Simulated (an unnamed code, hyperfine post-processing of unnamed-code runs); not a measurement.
# Hyperfine shifts in Li2MgMn3O8 from spin-polarised DFT, part 2 of 2

Aim: the shifts that the unpaired electrons of Mn give to the NMR lines of 7Li, 25Mg and 17O in Li2MgMn3O8 at 320 K.

DFT, PBEsol+U, plane-wave PAW, default files, collinear spin, scalar-relativistic.

So far. Step 3 (One ion reversed at a time): In mean-field theory Θ = ΔE (S + 1) / (6 S k_B): Θ = 365 K. Couplings between an ion and its own images are missing, but in this cell they lie beyond the nearest magnetic neighbours. Θ = 0 is used for the shifts.

**4. Cost against result**

Spin transfer to the ligands hangs on how far the functional delocalises the open shell, so other levels show how much the fields depend on it.

Contact fields (T) with all moments parallel; times on 4 threads of Arm Neoverse V1, shared host. B3LYP ran on a 3×3×3 mesh, against 4×4×4 for the first row. Each level takes the cutoff that its files ask for.

```
              level  moment (μB)   time     Li    Mg   O(1)   O(2)
PBEsol +U Mn 3.9 eV         9.00  9.4 s  0.155  3.68  0.533  0.479
  PBEsol +U Mn 5 eV         9.00  8.8 s  0.106  3.57  0.380  0.368
             r2SCAN         9.00   20 s  0.251  3.35   1.40   1.43
              B3LYP         9.00   44 s  0.232  3.17  0.671  0.924
```

**5. Shifts at temperature**

The shift is δ = B · g μB (S + 1) / (3 k_B (T − Θ)) with g = 2; at 320 K and Θ = 0 K one tesla gives 3499 ppm. The anisotropy is a sum over point dipoles on the Mn ions, scaled alike; on atoms bound to Mn, spin in their own p shell adds an anisotropy that this leaves out.

| site | nucleus | δ_iso (ppm) | reduced anisotropy (ppm) | asymmetry |
| --- | --- | --- | --- | --- |
| Li | 7Li | 541 | 134 | 0.00 |
| Mg | 25Mg | 12900 | 1960 | 0.00 |
| O(1) | 17O | 1860 | -896 | 0.00 |
| O(2) | 17O | 1680 | -2650 | 0.51 |

The reduced anisotropy is δ_zz − δ_iso, with zz the principal value farthest from δ_iso. The Weiss constant adds its own doubt: exchange couplings from semilocal functionals with a U can miss even their sign, and a Θ lower by 100 K would lower every shift by 24 %.

17O MAS at 2.35 T (13.6 MHz), 62.5 kHz, 320 K; contact and dipolar shift alone, no orbital or quadrupolar part; lines under 1.5 % of the strongest are left out. NMR lines, with heights relative to the strongest:

```
position (ppm)        label  intensity
       -2930.4      O(2) -1        2.3
        1675.5  O(2) centre        100
        1863.8  O(1) centre         35
        6281.5      O(2) +1        2.6
```

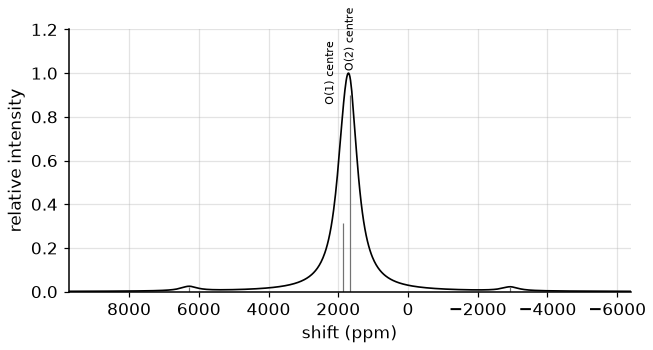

The NMR spectrum, broadened with Lorentzians of width 576 ppm; bars mark the lines.

**6. A run that failed**

One trial run was spoilt on purpose (a keyword of another program).

Input file input.yaml:

```yaml
crystal:
  lattice:
    - [2.9192023116, 1.6854022404, 4.9071480063]
    - [-2.9192023116, 1.6854022404, 4.9071480063]
    - [0.0, -3.3708044808, 4.9071480063]
  atoms:
    - { symbol: Mn, position: [0.5, 0.0, 0.5], spin: 3.0 }
    - { symbol: Mn, position: [0.5, 0.5, 0.0], spin: 3.0 }
    - { symbol: Mn, position: [0.0, 0.5, 0.5], spin: 3.0 }
    - { symbol: Mg, position: [0.5, 0.5, 0.5] }
    - { symbol: O, position: [0.7347633505, 0.7347633505, 0.7347633505] }
    - { symbol: O, position: [0.7464771118, 0.2949007186, 0.7464771118] }
    - { symbol: O, position: [0.7464771118, 0.7464771118, 0.2949007186] }
    - { symbol: O, position: [0.2949007186, 0.7464771118, 0.7464771118] }
    - { symbol: O, position: [0.7050992814, 0.2535228882, 0.2535228882] }
    - { symbol: O, position: [0.2535228882, 0.2535228882, 0.7050992814] }
    - { symbol: O, position: [0.2535228882, 0.7050992814, 0.2535228882] }
    - { symbol: O, position: [0.2652366495, 0.2652366495, 0.2652366495] }
    - { symbol: Li, position: [0.8906115139, 0.8906115139, 0.8906115139] }
    - { symbol: Li, position: [0.1093884861, 0.1093884861, 0.1093884861] }
magnetization:
  spin_polarized: true
kpoints:
  mp_grid: { grid: [4, 4, 4] }
scf:
  lower_state_search: "off"
  occupations: { method: fermi_dirac, width: 0.02 }
  mixing_beta: 60
  max_iter: 75
hamiltonian:
  xc: pbesol
  hubbard: [{ species: Mn, l: d, u_eff: 3.9 }]
output:
  efg:
    contact_densities: true
    quadrupole_moments_barn: { Mn: 0.33, Mg: 0.1994, O: -0.02558, Li: -0.0401 }
  forces: true
```

Launch:

```console
$ dft run input.yaml --threads 4 --pin off --max-ram 8192MiB --backend cpu --events-out ev --progress --plain --runs-dir out
```

The log of the run:

```text
Error: YAML parse error: error: line 28 column 3: unknown field `mixing_beta`, expected one of max_iter, algorithm, n_extra_bands, self_checks, convergence, lower_state_search, omitted_lower_state_checks, lower_solution_reach, mixing, occupations, eigensolver, initial_density, exx
  --> <input>:28:3
   |
26 |   lower_state_search: "off"
27 |   occupations: { method: fermi_dirac, width: 0.02 }
28 |   mixing_beta: 60
   |   ^ unknown field `mixing_beta`, expected one of max_iter, algorithm, n_extra_bands, self_checks, convergence, lower_state_search, omitted_lower_state_checks, lower_solution_reach, mixing, occupations, eigensolver, initial_density, exx
29 |   max_iter: 75
30 | hamiltonian:
   |
```

The job ended after 0.02 s (4 threads of Arm Neoverse V1, shared host; peak memory 0.022 GiB).

The program refused it. It gives no fields.

**7. What came out**

| Item | Value |
| --- | --- |
| spin of Mn | 1.50 |
| Weiss constant, mean field (rough, not used) | 365 K |
| 7Li contact shift at 320 K, Θ = 0 K | 541 ppm |
| 25Mg contact shift at 320 K, Θ = 0 K | 12900 ppm |
| 17O contact shift at 320 K, Θ = 0 K | 1860, 1680 ppm |

In words: At 320 K the Mn moments shift 7Li on Li by 541 ppm, 25Mg on Mg by 12900 ppm, 17O on O(1) by 1860 ppm and 17O on O(2) by 1680 ppm, scaled with a pure Curie law. No measured Weiss constant is at hand, and the one from single flips is too rough to scale with, so the shifts are given for a pure Curie law; the couplings found are strong, so their size is uncertain by a factor of two or more. Over the levels shown that keep the moment, the field at Li runs from 0.106 T (PBEsol +U Mn 5 eV) to 0.251 T (r2SCAN). All this holds only well above the ordering temperature and the strongest exchange, neither of which is computed. The orbital (chemical) shift and the pseudocontact shift from g anisotropy are not included. Couplings this strong may order the moments above this temperature, where no paramagnetic shift is seen. For anions bound to the magnetic ion the point-dipole anisotropy lacks the spin in their own p orbitals, and their lines are broad and relax fast. On O(1) and O(2) total and valence fields differ by over a quarter of the total (by up to 3.8 times the total); that core part hangs on the functional and on the program's treatment of the cores, and where it exceeds the total neither size nor sign of the shift is settled. The dipole sum is for a spherical crystallite; bulk susceptibility, which broadens real lines, and quadrupolar couplings are left out.

[Logs are printed without paths, hosts, clocks, repeated set-up lines and the standing remarks that a program may print on its own settings, such as how far it seeks lower states.]

[Hosts, paths, dates, database ids (printed as entryN), source tags and the programs' standing remarks are cut or masked in the printed files.]
